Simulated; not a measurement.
# Th3N4: band edges against volume, part 2 of 4

How does the volume move the gap of Th3N4?

DFT PBEsol, scalar-relativistic, plane waves, PAW.

So far, gap (eV): step 3 (curvature at the band edges) 1.39.

### Step 4. Another volume, V/V0 1.05

The geometry is relaxed under the constraints or the target pressure that the input names.

The next volume of the series.

The cell differs from the one that the last finished run ended in (a 9.400 → 9.554 Å, b 9.400 → 9.554 Å, c 9.400 → 9.554 Å).

Input file input.yaml:

```yaml
crystal:
  lattice:
    - [1.9692678123, 1.1369573016, 9.2796987377]
    - [-1.9692678123, 1.1369573016, 9.2796987377]
    - [0.0, -2.2739146031, 9.2796987377]
  atoms:
    - { symbol: Th, position: [1.0, 0.0, 0.0] }
    - { symbol: Th, position: [0.2217405347, 0.2217405347, 0.2217405347] }
    - { symbol: Th, position: [0.7782594653, 0.7782594653, 0.7782594653] }
    - { symbol: "N", position: [0.3768617894, 0.3768617894, 0.3768617894] }
    - { symbol: "N", position: [0.6231382106, 0.6231382106, 0.6231382106] }
    - { symbol: "N", position: [0.1327483349, 0.1327483349, 0.1327483349] }
    - { symbol: "N", position: [0.8672516651, 0.8672516651, 0.8672516651] }
kpoints:
  mp_grid: { grid: [9, 9, 9] }
hamiltonian:
  xc: pbesol
scf:
  occupations: { method: gaussian, width: 0.02 }
output:
  forces: true
  stress: true
  eigenvalues: true
relax:
  adjacent_minimum: "off"
  f_tol: 0.001
  max_steps: 60
  cell: { stress_tol: 0.02, fix: [volume] }
```

Run with:

```bash
$ dft run input.yaml --threads 4 --pin off --max-ram 9216MiB --backend cpu --events-out ev --progress --plain --runs-dir out
```

Numbers of over 12 decimals in the logs are rounded to 6 here.

The program printed:

```text
[...]
Crystal: 7 atoms, lattice volume = 124.662 Å³
Basis set: ecut = 420 eV, 2479 PW (Γ), FFT grids on a1−a3, a2−a3, a3, exchange–correlation on 54×54×128 points (8 copies of the dense FFT grid, shifted against one another)
Bands: 35, of which v1, the nominal top of the filled ones, is band 28 counted from 1 (27 counted from 0)
Symmetry: 12 space group operations
[...]
- [0, -2.257748, 9.413067]
  atoms:
    - { symbol: Th, position: [1.000000, -5.551115123125783e-17, 0.0] }
    - { symbol: Th, position: [0.220752, 0.220752, 0.220752] }
    - { symbol: Th, position: [0.779248, 0.779248, 0.779248] }
    - { symbol: N, position: [0.376496, 0.376496, 0.376496] }
    - { symbol: N, position: [0.623504, 0.623504, 0.623504] }
    - { symbol: N, position: [0.133334, 0.133334, 0.133334] }
    - { symbol: N, position: [0.866666, 0.866666, 0.866666] }
[key lines of the parts left out:]
SCF converged after 5 iterations
Free energy (F): -40693.763852 eV
Fermi energy:    13.575278 eV
P = ⅓ Tr σ = -9.8050 GPa (-98.050 kbar)
```

Run time: 24 s. Hardware: 4 threads of AMD EPYC 9B45 (Zen 5), shared host; peak memory 0.71 GiB.

The steps of the relaxation:

```csv
step,energy less that of the first step (eV),largest force component (eV/Å),pressure (GPa),volume (Å³)
1,0.0000,0.5156,-11.28,124.66
2,0.3131,2.5521,-4.36,124.66
3,-0.0286,0.1091,-9.93,124.66
4,-0.0294,0.0473,-9.80,124.66
5,-0.0296,0.0071,-9.83,124.66
6,-0.0296,0.0052,-9.82,124.66
7,-0.0296,0.0003,-9.82,124.66
8*,-0.0299,0.0004,-9.82,124.66
9,-0.0299,0.0004,-9.81,124.66
10*,-0.0299,0.0004,-9.81,124.66
```

Relaxation steps marked * repeat the geometry before them on a plane-wave basis chosen anew for their cell, so energy and pressure can jump there. Relaxation step 2 was tried and not accepted.

Forces are held to the 12 operations that the run works with; a distortion that breaks them can't arise in this run.

```
conventional cell, symmetrised  before   after  change
                         a (Å)   3.939   3.911  -0.7 %
                         b (Å)   3.939   3.911  -0.7 %
                         c (Å)  27.839  28.239  +1.4 %
              volume (Å³/atom)   17.81   17.81  -0.0 %
```

The atoms that moved most (Å, as changes of fractional coordinates times the final cell):

```csv
atom,dx,dy,dz,length
Th3,0.000,0.000,0.028,0.028
Th2,0.000,0.000,-0.028,0.028
N7,0.000,0.000,-0.017,0.017
N6,0.000,0.000,0.017,0.017
N5,0.000,0.000,0.010,0.010
N4,0.000,0.000,-0.010,0.010
```

The relaxed structure:

```
Th N
1.0
     1.95527    1.12887    9.41307
    -1.95527    1.12887    9.41307
     0.00000   -2.25775    9.41307
Th N
3 4
Direct
  0.00000 0.00000 0.00000
  0.22075 0.22075 0.22075
  0.77925 0.77925 0.77925
  0.37650 0.37650 0.37650
  0.62350 0.62350 0.62350
  0.13333 0.13333 0.13333
  0.86667 0.86667 0.86667
```

The relaxation ends with a largest force component of 3.8e-4 eV/Å.

### Step 5. Band mesh and path, V/V0 1.05

Transport needs the bands over the whole zone. They are solved at fixed density on 12×12×12 points, with empty bands.

Input file input.yaml:

```yaml
crystal:
  lattice:
    - [1.9552673618, 1.1288741377, 9.413066791]
    - [-1.9552673618, 1.1288741377, 9.413066791]
    - [0.0, -2.2577482753, 9.413066791]
  atoms:
    - { symbol: Th, position: [1.0, 0.0, 0.0] }
    - { symbol: Th, position: [0.2207515685, 0.2207515685, 0.2207515685] }
    - { symbol: Th, position: [0.7792484315, 0.7792484315, 0.7792484315] }
    - { symbol: "N", position: [0.3764959302, 0.3764959302, 0.3764959302] }
    - { symbol: "N", position: [0.6235040698, 0.6235040698, 0.6235040698] }
    - { symbol: "N", position: [0.1333335432, 0.1333335432, 0.1333335432] }
    - { symbol: "N", position: [0.8666664568, 0.8666664568, 0.8666664568] }
kpoints:
  mp_grid: { grid: [9, 9, 9] }
  band_path:
    path:
      - [[0.0, 0.0, 0.0], [0.5, 0.5, 0.5], [0.82374512, 0.17625488, 0.5]]
      - [[0.5, -0.17625488, 0.17625488], [0.5, 0.0, 0.0], [0.0, 0.0, 0.0], [0.33812744, -0.33812744, 0.0]]
      - [[0.66187256, 0.0, 0.33812744], [0.5, 0.0, 0.5], [0.0, 0.0, 0.0]]
    npoints: 8
hamiltonian:
  xc: pbesol
scf:
  occupations: { method: gaussian, width: 0.01 }
  n_extra_bands: 13
output:
  eigenvalues: true
  boltztrap: { nscf_kmesh: [12, 12, 12] }
checkpoint:
  read: start.run
  write: ck
  compress: false
  write_wavefunctions: false
  write_every: 100000
```

The program printed:

```text
[...]
Crystal: 7 atoms, lattice volume = 124.662 Å³
Basis set: ecut = 420 eV, 2479 PW (Γ), FFT grids on a1−a3, a2−a3, a3
Bands: 41, of which v1, the nominal top of the filled ones, is band 28 counted from 1 (27 counted from 0)
Symmetry: 12 space group operations
[...]
k-points: 85 of 729
[...]
SCF iter   1: F=—  HF=-40693.763852 eV  |F-HF|=—  |Δ(HF+E_count)|=         —  Δρ=2.59e-7  dr2=3.16e-11  ethr=1.49e-8  ⟨swp⟩=5.5  Hψ=27979  notcnv=0
eigensolver tolerance schedule: the retry pair's looser diagonalisation over-reported the residual by 263420.33 of it (diagonalisation noise at an unbounded share of the residual, at the tolerance the schedule requests for it); recorded, not acted on — ethr = c·dr2/N_el stays at c = 1.0e-1
[...]
SCF iter   2: F=-40693.763852 eV  HF=-40693.763852 eV  |F-HF|=3.64e-11  |Δ(HF+E_count)|=   3.57e-7  Δρ=1.70e-7  dr2=3.00e-11  ethr=1.00e-12  ⟨swp⟩=8.0  Hψ=13905  notcnv=0
SCF 1 converged in 2 iterations: F = -40693.763852 eV  dr2 = 3.00e-11
[...]
SCF converged after 2 iterations
Free energy (F): -40693.763852 eV
[...]
Internal energy: -40693.763852 eV  (E = F + TS)
E sigma→0 (E₀):  -40693.763852 eV
Fermi energy:    13.575179 eV
[...]
--- Band table (eV; the first three rows and the last of 85) ---
  k-point 0: bands = [... 24 lower, 10.6173, 11.9452, 11.9452, 12.3286, 14.4788, 14.9680, 15.3947, 15.3947, ... 9 higher]
  k-point 1: bands = [... 24 lower, 11.1708, 11.6235, 11.9346, 12.2296, 14.6433, 14.8449, 15.5067, 15.5574, ... 9 higher]
  k-point 2: bands = [... 24 lower, 11.3541, 11.5644, 11.9630, 12.1181, 14.5554, 15.0131, 15.6117, 15.7584, ... 9 higher]
  k-point 84: bands = [... 24 lower, 11.1753, 11.6502, 11.9520, 12.2105, 14.7406, 15.1579, 15.3661, 15.5600, ... 9 higher]
```

The job ended after 5.9 s (4 threads; peak memory 0.77 GiB).

Electronic bands along the path, in eV, zero at the Fermi level of the run; v1 is the highest filled band, c1 the lowest empty one:

```
     point     v4     v3     v2     v1    c1    c2    c3    c4
         Γ  -2.96  -1.63  -1.63  -1.25  0.90  1.39  1.82  1.82
         T  -2.23  -1.82  -1.56  -1.56  1.06  1.72  1.96  1.97
        H2  -2.12  -1.86  -1.33  -0.78  1.08  1.58  1.98  2.02
jump to H0  -2.12  -1.86  -1.33  -0.78  1.08  1.58  1.98  2.02
         L  -1.89  -1.80  -1.35  -1.24  1.01  1.53  2.05  2.54
         Γ  -2.96  -1.63  -1.63  -1.25  0.90  1.39  1.82  1.82
        S0  -2.09  -1.84  -1.32  -0.78  1.07  1.60  1.92  2.04
jump to S2  -2.09  -1.84  -1.32  -0.78  1.07  1.60  1.92  2.04
         F  -1.73  -1.65  -1.43  -1.35  0.76  1.79  1.99  2.39
         Γ  -2.96  -1.63  -1.63  -1.25  0.90  1.39  1.82  1.82
```

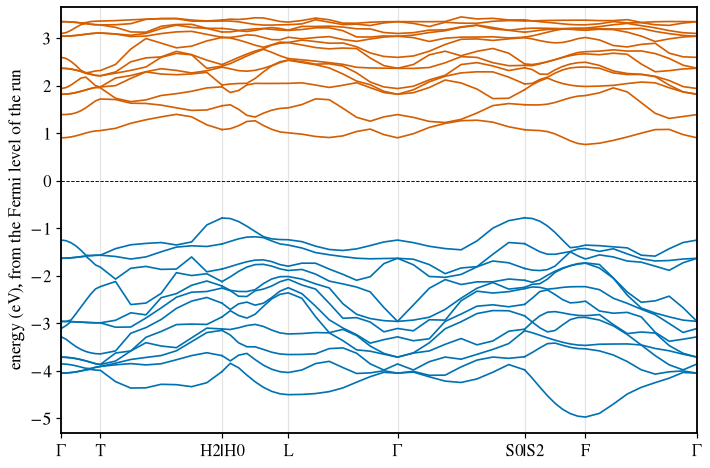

Electronic bands along the path; lines of filled and empty bands in two colours.

On this path the gap is indirect, 1.54 eV, with the valence top at S0 and the conduction bottom at F. The least direct gap is 1.85 eV.

### Step 6. Curvature at the band edges, V/V0 1.05

input.yaml, the sections that differ from step 5:

```yaml
kpoints:
  mp_grid: { grid: [9, 9, 9] }
output:
  eigenvalues: true
  eigenstates:
    kpoints:
      - [0.0, -0.5, -0.5]
      - [0.002489524, -0.502489524, -0.5]
      - [0.001437327, -0.498562673, -0.502874654]
      - [0.011985089, -0.488014911, -0.488014911]
      - [0.002776703, -0.500744015, -0.502032688]
      - [0.000744015, -0.502776703, -0.497967312]
      - [0.010235097, -0.493285621, -0.491525262]
      - [-0.006714379, -0.510235097, -0.508474738]
      [... 204 more points cut here ...]
# crystal, hamiltonian, scf, checkpoint: as in step 5
```

The program printed:

```text
[...]
Crystal: 7 atoms, lattice volume = 124.662 Å³
Basis set: ecut = 420 eV, 2479 PW (Γ), FFT grids on a1−a3, a2−a3, a3
Bands: 41, of which v1, the nominal top of the filled ones, is band 28 counted from 1 (27 counted from 0)
Symmetry: 12 space group operations
[...]
k-points: 85 of 729
[...]
--- Band table (eV; the first three rows and the last of 85) ---
  k-point 0: bands = [... 24 lower, 10.6173, 11.9452, 11.9452, 12.3286, 14.4788, 14.9680, 15.3947, 15.3947, ... 9 higher]
  k-point 1: bands = [... 24 lower, 11.1708, 11.6235, 11.9346, 12.2296, 14.6433, 14.8449, 15.5067, 15.5574, ... 9 higher]
  k-point 2: bands = [... 24 lower, 11.3541, 11.5644, 11.9630, 12.1181, 14.5554, 15.0131, 15.6117, 15.7584, ... 9 higher]
  k-point 84: bands = [... 24 lower, 11.1753, 11.6502, 11.9520, 12.2105, 14.7406, 15.1579, 15.3661, 15.5600, ... 9 higher]
[key lines of the parts left out:]
SCF converged after 2 iterations
Free energy (F): -40693.763852 eV
Fermi energy:    13.575179 eV
```

Run time: 6.4 s. Hardware: 4 threads; peak memory 0.83 GiB; 24 s of CPU time.

Principal masses from central differences at 0.008 and 0.03 1/Å; none where several bands meet, where no mass tensor could be fitted or where the gap at the point is too small for a parabola. Band extrema:

```csv
band,point,k1,k2,k3,valleys in the zone,degeneracy,E - E_VBM (eV),direct gap there (eV),m1 (m_e),m2 (m_e),m3 (m_e),DOS mass of one valley (m_e),conductivity mass (m_e),non-parabolicity (1/eV)
conduction,F,0,-0.5,-0.5,3,1,1.542,2.117,0.546,0.746,4.4,1.21,0.883,-
conduction,Γ,0,0,0,1,1,1.681,2.15,0.671,0.671,1.3,0.838,0.801,-
valence,S_0,0,0.3399,-0.3399,6,1,0,1.851,0.631,0.955,18.9,2.25,1.12,-
valence,Γ,0,0,0,1,1,-0.4689,2.15,0.453,1.1,1.11,0.82,0.746,-
```

At V/V0 = 1.05 the gap is 1.54 eV, from S0 to F, against 1.39 eV (k = (0, -0.66, -0.34) to F) at 1.

### Step 7. Another volume, V/V0 1.025

The next volume of the series.

The cell differs from the one that the last finished run ended in (a 9.680 → 9.478 Å, b 9.680 → 9.478 Å, c 9.680 → 9.478 Å, α 23.3 → 23.8°, β 23.3 → 23.8°, γ 23.3 → 23.8°).

Input file input.yaml:

```yaml
crystal:
  lattice:
    - [1.9535129949, 1.1278612535, 9.2054579674]
    - [-1.9535129949, 1.1278612535, 9.2054579674]
    - [0.0, -2.2557225069, 9.2054579674]
  atoms:
    - { symbol: Th, position: [1.0, 0.0, 0.0] }
    - { symbol: Th, position: [0.2217405347, 0.2217405347, 0.2217405347] }
    - { symbol: Th, position: [0.7782594653, 0.7782594653, 0.7782594653] }
    - { symbol: "N", position: [0.3768617894, 0.3768617894, 0.3768617894] }
    - { symbol: "N", position: [0.6231382106, 0.6231382106, 0.6231382106] }
    - { symbol: "N", position: [0.1327483349, 0.1327483349, 0.1327483349] }
    - { symbol: "N", position: [0.8672516651, 0.8672516651, 0.8672516651] }
kpoints:
  mp_grid: { grid: [9, 9, 9] }
hamiltonian:
  xc: pbesol
scf:
  occupations: { method: gaussian, width: 0.02 }
output:
  forces: true
  stress: true
  eigenvalues: true
relax:
  adjacent_minimum: "off"
  f_tol: 0.001
  max_steps: 60
  cell: { stress_tol: 0.02, fix: [volume] }
```

The program printed:

```text
[...]
Crystal: 7 atoms, lattice volume = 121.694 Å³
Basis set: ecut = 420 eV, 2449 PW (Γ), FFT grids on a1−a3, a2−a3, a3, exchange–correlation on 54×54×128 points (8 copies of the dense FFT grid, shifted against one another)
Bands: 35, of which v1, the nominal top of the filled ones, is band 28 counted from 1 (27 counted from 0)
Symmetry: 12 space group operations
[...]
- [-1.945870, 1.123448, 9.277919]
    - [0, -2.246897, 9.277919]
  atoms:
    - { symbol: Th, position: [1.0, 0.0, 0.0] }
    - { symbol: Th, position: [0.221236, 0.221236, 0.221236] }
    - { symbol: Th, position: [0.778764, 0.778764, 0.778764] }
    - { symbol: N, position: [0.376697, 0.376697, 0.376697] }
    - { symbol: N, position: [0.623303, 0.623303, 0.623303] }
    - { symbol: N, position: [0.133062, 0.133062, 0.133062] }
    - { symbol: N, position: [0.866938, 0.866938, 0.866938] }
[key lines of the parts left out:]
SCF converged after 6 iterations
Free energy (F): -40693.920553 eV
Fermi energy:    13.967627 eV
P = ⅓ Tr σ = -7.0621 GPa (-70.621 kbar)
```

Run time: 17 s. Hardware: 4 threads; peak memory 0.7 GiB.

The steps of the relaxation:

```csv
step,energy less that of the first step (eV),largest force component (eV/Å),pressure (GPa),volume (Å³)
1,0.0000,0.2695,-7.88,121.69
2,0.0694,1.2121,-4.59,121.69
3,-0.0080,0.0613,-7.07,121.69
4,-0.0078,0.0784,-6.97,121.69
5,-0.0084,0.0016,-7.06,121.69
6,-0.0084,0.0003,-7.06,121.69
7*,-0.0085,0.0003,-7.06,121.69
```

Relaxation steps marked * repeat the geometry before them on a plane-wave basis chosen anew for their cell, so energy and pressure can jump there. Relaxation steps 2, 4 were tried and not accepted.

Forces are held to the 12 operations that the run works with; a distortion that breaks them can't arise in this run.

```
conventional cell, symmetrised  before   after  change
                         a (Å)   3.907   3.892  -0.4 %
                         b (Å)   3.907   3.892  -0.4 %
                         c (Å)  27.616  27.834  +0.8 %
              volume (Å³/atom)   17.38   17.38  +0.0 %
```

The atoms that moved most (Å, as changes of fractional coordinates times the final cell):

| atom | dx | dy | dz | length |
| --- | --- | --- | --- | --- |
| Th2 | 0.000 | 0.000 | -0.014 | 0.014 |
| Th3 | 0.000 | 0.000 | 0.014 | 0.014 |
| N7 | 0.000 | 0.000 | -0.009 | 0.009 |
| N6 | 0.000 | 0.000 | 0.009 | 0.009 |

The relaxation ends with a largest force component of 2.9e-4 eV/Å.

### Step 8. Band mesh and path, V/V0 1.025

Input file input.yaml:

```yaml
crystal:
  lattice:
    - [1.9458695266, 1.123448295, 9.2779189594]
    - [-1.9458695266, 1.123448295, 9.2779189594]
    - [0.0, -2.24689659, 9.2779189594]
  atoms:
    - { symbol: Th, position: [1.0, 0.0, 0.0] }
    - { symbol: Th, position: [0.2212363954, 0.2212363954, 0.2212363954] }
    - { symbol: Th, position: [0.7787636046, 0.7787636046, 0.7787636046] }
    - { symbol: "N", position: [0.3766974796, 0.3766974796, 0.3766974796] }
    - { symbol: "N", position: [0.6233025204, 0.6233025204, 0.6233025204] }
    - { symbol: "N", position: [0.1330617515, 0.1330617515, 0.1330617515] }
    - { symbol: "N", position: [0.8669382485, 0.8669382485, 0.8669382485] }
kpoints:
  mp_grid: { grid: [9, 9, 9] }
  band_path:
    path:
      - [[0.0, 0.0, 0.0], [0.5, 0.5, 0.5], [0.8235584, 0.1764416, 0.5]]
      - [[0.5, -0.1764416, 0.1764416], [0.5, 0.0, 0.0], [0.0, 0.0, 0.0], [0.3382208, -0.3382208, 0.0]]
      - [[0.6617792, 0.0, 0.3382208], [0.5, 0.0, 0.5], [0.0, 0.0, 0.0]]
    npoints: 8
hamiltonian:
  xc: pbesol
scf:
  occupations: { method: gaussian, width: 0.01 }
  n_extra_bands: 13
output:
  eigenvalues: true
  boltztrap: { nscf_kmesh: [12, 12, 12] }
checkpoint:
  read: start.run
  write: ck
  compress: false
  write_wavefunctions: false
  write_every: 100000
```

The program printed:

```text
[...]
Crystal: 7 atoms, lattice volume = 121.694 Å³
Basis set: ecut = 420 eV, 2425 PW (Γ), FFT grids on a1−a3, a2−a3, a3
Bands: 41, of which v1, the nominal top of the filled ones, is band 28 counted from 1 (27 counted from 0)
Symmetry: 12 space group operations
[...]
k-points: 85 of 729
[...]
--- Band table (eV; the first three rows and the last of 85) ---
  k-point 0: bands = [... 24 lower, 10.9419, 12.2539, 12.2539, 12.6920, 14.9329, 15.3632, 15.7165, 15.7165, ... 9 higher]
  k-point 1: bands = [... 24 lower, 11.5238, 11.9413, 12.2505, 12.5863, 15.0686, 15.2071, 15.8401, 15.9657, ... 9 higher]
  k-point 2: bands = [... 24 lower, 11.7115, 11.9296, 12.2975, 12.4683, 14.9046, 15.4109, 16.0333, 16.1211, ... 9 higher]
  k-point 84: bands = [... 24 lower, 11.5045, 11.9922, 12.2708, 12.5716, 15.1790, 15.5528, 15.8088, 15.9026, ... 9 higher]
[key lines of the parts left out:]
SCF converged after 2 iterations
Free energy (F): -40693.920551 eV
Fermi energy:    13.967524 eV
```

It took 5.5 s on 4 threads; peak memory 0.76 GiB.

The electronic bands at the labelled points (eV, zero at the Fermi level of the run; v1 is the highest filled band, c1 the lowest empty one):

| point | v4 | v3 | v2 | v1 | c1 | c2 | c3 | c4 |
| --- | --- | --- | --- | --- | --- | --- | --- | --- |
| Γ | -3.03 | -1.71 | -1.71 | -1.28 | 0.96 | 1.40 | 1.75 | 1.75 |
| T | -2.28 | -1.83 | -1.64 | -1.64 | 1.13 | 1.82 | 1.91 | 1.91 |
| H2 | -2.13 | -1.87 | -1.38 | -0.74 | 1.11 | 1.57 | 1.97 | 2.01 |
| jump to H0 | -2.13 | -1.87 | -1.38 | -0.74 | 1.11 | 1.57 | 1.97 | 2.01 |
| L | -1.92 | -1.81 | -1.37 | -1.24 | 0.99 | 1.57 | 2.08 | 2.55 |
| Γ | -3.03 | -1.71 | -1.71 | -1.28 | 0.96 | 1.40 | 1.75 | 1.75 |
| S0 | -2.10 | -1.85 | -1.37 | -0.74 | 1.10 | 1.60 | 1.90 | 2.04 |
| jump to S2 | -2.10 | -1.85 | -1.37 | -0.74 | 1.10 | 1.60 | 1.90 | 2.04 |
| F | -1.73 | -1.63 | -1.42 | -1.39 | 0.72 | 1.84 | 2.04 | 2.42 |
| Γ | -3.03 | -1.71 | -1.71 | -1.28 | 0.96 | 1.40 | 1.75 | 1.75 |

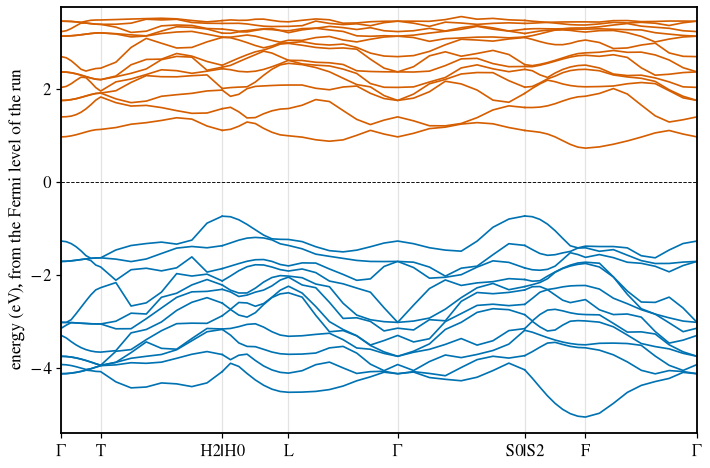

Electronic bands along the path; lines of filled and empty bands in two colours.

On this path the gap is indirect, 1.46 eV, with the valence top at S0 and the conduction bottom at F. The least direct gap is 1.84 eV.

(Part 2 of 4 ends here.)

[Launcher and loader lines and one remark on files are left out of these logs.]

[Logs are printed without paths, hosts, clocks, repeated set-up lines and the standing remarks that a program may print on its own settings, such as how far it seeks lower states.]

[Hosts, paths, dates, database ids (printed as entryN), source tags and the programs' standing remarks are cut or masked in the printed files.]
